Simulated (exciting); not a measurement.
**Core excitons at the Mg K edge of NaMgF3**

Wanted: the near-edge spectrum and the bound core excitons at the Mg K edge of NaMgF3.

Method: X-ray absorption, core-level Bethe-Salpeter equation, exchange and statically screened direct term, Tamm-Dancoff, all-electron LAPW+lo LDA, in exciting sodium.

## (1) Starting point

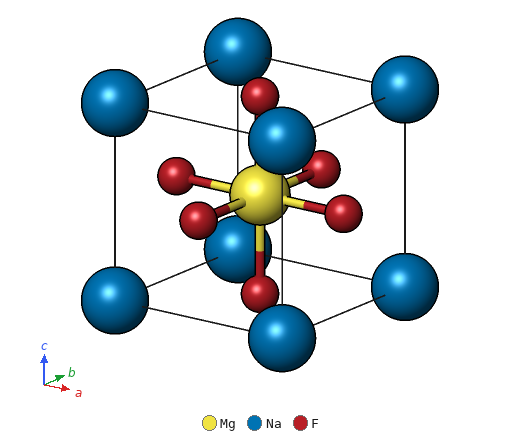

Start, viewed from a free direction; magnesium yellow, sodium blue, fluorine red. Some periodic images of atoms are drawn too.

Structure file:

```xyz
5
Lattice="3.9508 0.0000 0.0000 0.0000 3.9508 0.0000 0.0000 0.0000 3.9508" Properties=species:S:1:pos:R:3 pbc="T T T"
Mg    1.9754    1.9754    1.9754
Na    0.0000    0.0000    0.0000
F     0.0000    1.9754    1.9754
F     1.9754    0.0000    1.9754
F     1.9754    1.9754    0.0000
```

Differences between curves are given as r.m.s. difference over r.m.s. height.

## (2) Ground state

The species files are the program's own, with muffin-tin radii set in the input.

The input, input.xml:

```
<input>
  <title>NaMgF3</title>
  <structure speciespath="." autormt="false" epslat="1.0e-5">
    <crystal>
      <basevect>7.4660036711 0.0000000000 0.0000000000</basevect>
      <basevect>0.0000000000 7.4660036711 0.0000000000</basevect>
      <basevect>0.0000000000 0.0000000000 7.4660036711</basevect>
    </crystal>
    <species speciesfile="Mg.xml" rmt="2.099">
      <atom coord="0.5000000000 0.5000000000 0.5000000000"/>
    </species>
    <species speciesfile="Na.xml" rmt="2.207">
      <atom coord="0.0000000000 0.0000000000 0.0000000000"/>
    </species>
    <species speciesfile="F.xml" rmt="1.522">
      <atom coord="0.0000000000 0.5000000000 0.5000000000"/>
      <atom coord="0.5000000000 0.0000000000 0.5000000000"/>
      <atom coord="0.5000000000 0.5000000000 0.0000000000"/>
    </species>
  </structure>
  <groundstate do="fromscratch" xctype="LDA_PW" ngridk="4 4 4" rgkmax="7" gmaxvr="14" nempty="8" swidth="0.001" maxscl="100" epsengy="1e-5"/>
</input>
```

Started as:

```console
> OMP_NUM_THREADS=1 mpirun -n 2 exciting
```

The log of the run:

```text
EXCITING SODIUM started
********************************************************************************
* Ground-state run starting from atomic densities                              *
********************************************************************************
+ Starting initialization                                                      +
 Lattice vectors (cartesian) :
      7.4660036711      0.0000000000      0.0000000000
      0.0000000000      7.4660036711      0.0000000000
      0.0000000000      0.0000000000      7.4660036711
 Reciprocal lattice vectors (cartesian) :
      0.8415727589      0.0000000000      0.0000000000
      0.0000000000      0.8415727589      0.0000000000
      0.0000000000      0.0000000000      0.8415727589
 Unit cell volume                           :     416.1640845904
 Brillouin zone volume                      :       0.5960394533
 Species :    1 (Mg)
     parameters loaded from                 :    Mg.xml
     name                                   :    magnesium
     nuclear charge                         :     -12.00000000
     electronic charge                      :      12.00000000
     atomic mass                            :   44305.30463000
     muffin-tin radius                      :       2.09900000
     # of radial points in muffin-tin       :     300
     atomic positions (lattice) :
       1 :   0.00000000  0.00000000  0.00000000
 Species :    2 (Na)
     parameters loaded from                 :    Na.xml
     name                                   :    sodium
     nuclear charge                         :     -11.00000000
     electronic charge                      :      11.00000000
     atomic mass                            :   41907.78700000
     muffin-tin radius                      :       2.20700000
     # of radial points in muffin-tin       :     300
     atomic positions (lattice) :
       1 :   0.50000000  0.50000000  0.50000000
 Species :    3 (F)
     parameters loaded from                 :    F.xml
     name                                   :    fluorine
     nuclear charge                         :      -9.00000000
     electronic charge                      :       9.00000000
     atomic mass                            :   34631.97043000
     muffin-tin radius                      :       1.52200000
     # of radial points in muffin-tin       :     250
     atomic positions (lattice) :
       1 :   0.50000000  0.00000000  0.00000000
       2 :   0.00000000  0.50000000  0.00000000
       3 :   0.00000000  0.00000000  0.50000000
 Total number of atoms per unit cell        :       5
 Spin treatment                             :    spin-unpolarised
 Number of Bravais lattice symmetries       :      48
 Number of crystal symmetries               :      48
 k-point grid                               :       4    4    4
 Total number of k-points                   :      10
 k-point set is reduced with crystal symmetries
 R^MT_min * |G+k|_max (rgkmax)              :       7.00000000
 Species with R^MT_min                      :       3 (F)
 Maximum |G+k| for APW functions            :       4.59921156
 Maximum |G| for potential and density      :      14.00000000
 G-vector grid sizes                        :      36    36    36
 Total number of G-vectors                  :   19309
 Maximum angular momentum used for
     APW functions                          :       8
     computing H and O matrix elements      :       8
     potential and density                  :       8
     inner part of muffin-tin               :       2
 Total nuclear charge                       :     -50.00000000
 Total electronic charge                    :      50.00000000
 Total core charge                          :      10.00000000
 Total valence charge                       :      40.00000000
 Number of empty states                     :       8
 Total number of valence states             :      29
 Maximum Hamiltonian size                   :     723
 Maximum number of plane-waves              :     692
 Total number of local-orbitals             :      31
 Exchange-correlation type                  :       3
     Perdew-Wang, Phys. Rev. B 45, 13244 (1992)
 Smearing scheme                            :    Gaussian
 Smearing width                             :       0.00100000
 Using multisecant Broyden potential mixing
+ Ending initialization                                                        +
********************************************************************************
* Groundstate module started                                                   *
********************************************************************************
 Output level for this task is set to normal
+ Self-consistent loop started                                                 +
 Density and potential initialised from atomic data
+ SCF iteration number :    1                                                  +
 Total energy                               :      -665.76274532
 _______________________________________________________________
 Fermi energy                               :        -0.01242774
 Kinetic energy                             :       656.47155696
 Coulomb energy                             :     -1262.73552577
 Exchange energy                            :       -55.77727218
 Correlation energy                         :        -3.72150432
 DOS at Fermi energy (states/Ha/cell)       :         0.00000000
 Electron charges :
     core                                   :        10.00000000
     core leakage                           :         0.00000008
     valence                                :        40.00000000
     interstitial                           :         4.71031114
     charge in muffin-tin spheres :
                  atom     1    Mg          :        10.45964491
                  atom     2    Na          :         9.95253010
                  atom     3     F          :         8.29250462
                  atom     4     F          :         8.29250462
                  atom     5     F          :         8.29250462
     total charge in muffin-tins            :        45.28968886
     total charge                           :        50.00000000
 Estimated fundamental gap                  :         0.28874363
        valence-band maximum at   10      0.5000  0.5000  0.5000
     conduction-band minimum at    1      0.0000  0.0000  0.0000
[... further iterations ...]
| Convergence targets achieved. Performing final SCF iteration                 +
 Total energy                               :      -659.64820438
 _______________________________________________________________
 Fermi energy                               :         0.04283932
 Kinetic energy                             :       658.32117325
 Coulomb energy                             :     -1259.08715919
 Exchange energy                            :       -55.18478935
 Correlation energy                         :        -3.69742910
 DOS at Fermi energy (states/Ha/cell)       :         0.00000000
 Electron charges :
     core                                   :        10.00000000
     core leakage                           :         0.00000008
     valence                                :        40.00000000
     interstitial                           :         5.34297956
     charge in muffin-tin spheres :
                  atom     1    Mg          :        10.55681570
                  atom     2    Na          :         9.98530735
                  atom     3     F          :         8.03829913
                  atom     4     F          :         8.03829913
                  atom     5     F          :         8.03829913
     total charge in muffin-tins            :        44.65702044
     total charge                           :        50.00000000
 Estimated fundamental gap                  :         0.20698434
        valence-band maximum at   10      0.5000  0.5000  0.5000
     conduction-band minimum at    1      0.0000  0.0000  0.0000
+ Self-consistent loop stopped                                                 +
 STATE.OUT is written
********************************************************************************
* Groundstate module stopped                                                   *
********************************************************************************
 Total time spent (seconds)                 :        64.06
- CAUTION! Warnings have been written in file WARNING.OUT !                    -
| EXCITING SODIUM stopped                                                      =
```

Elapsed: 66 s, on 2 MPI ranks of Arm Neoverse V1, shared host.

The warnings file holds hints only, no warning.

The mesh shows a gap of 5.63 eV. Core levels (Dirac, from the valence top):

```
atom  level  energy (eV)
  Mg  1s1/2      -1243.7
  Na  1s1/2      -1019.3
   F  1s1/2       -646.8
```

## (3) A richer basis for the empty states

Each species file gets more local orbitals, built from u and its energy derivative at 0.15 Ha and u at 0.9 Ha.

input.xml is that of step 2.

The input, SPECIES.xml, added lines:

```
<lo l="L">  <!-- L = 0, 1, 2 -->
  <wf matchingOrder="0" trialEnergy="0.1500" searchE="false"/>
  <wf matchingOrder="1" trialEnergy="0.1500" searchE="false"/>
  <wf matchingOrder="0" trialEnergy="0.9000" searchE="false"/>
</lo>
```

Started as:

```console
> OMP_NUM_THREADS=1 mpirun -n 2 exciting
```

The log of the run:

```text
EXCITING SODIUM started
********************************************************************************
* Ground-state run starting from atomic densities                              *
********************************************************************************
+ Starting initialization                                                      +
[... lattice and species ...]
 Spin treatment                             :    spin-unpolarised
 Number of Bravais lattice symmetries       :      48
[...]
+ Self-consistent loop stopped                                                 +
 STATE.OUT is written
********************************************************************************
* Groundstate module stopped                                                   *
********************************************************************************
 Total time spent (seconds)                 :        64.75
- CAUTION! Warnings have been written in file WARNING.OUT !                    -
| EXCITING SODIUM stopped                                                      =
[key lines of the parts left out:]
Total energy                               :      -659.64988786
Fermi energy                               :         0.04345422
```

Run time: 66 s. Hardware: 2 MPI ranks.

Against the first ground state the total energy moves by -9 meV an atom and the gap by -0.01 eV.

[end of part 1 of 3]

[Banner, clock and machine lines of the logs are left out without a mark of their own.]

[Logs are printed without paths, hosts, clocks, repeated set-up lines and the standing remarks that a program may print on its own settings, such as how far it seeks lower states.]

[Hosts, paths, dates, database ids (printed as entryN), source tags and the programs' standing remarks are cut or masked in the printed files.]
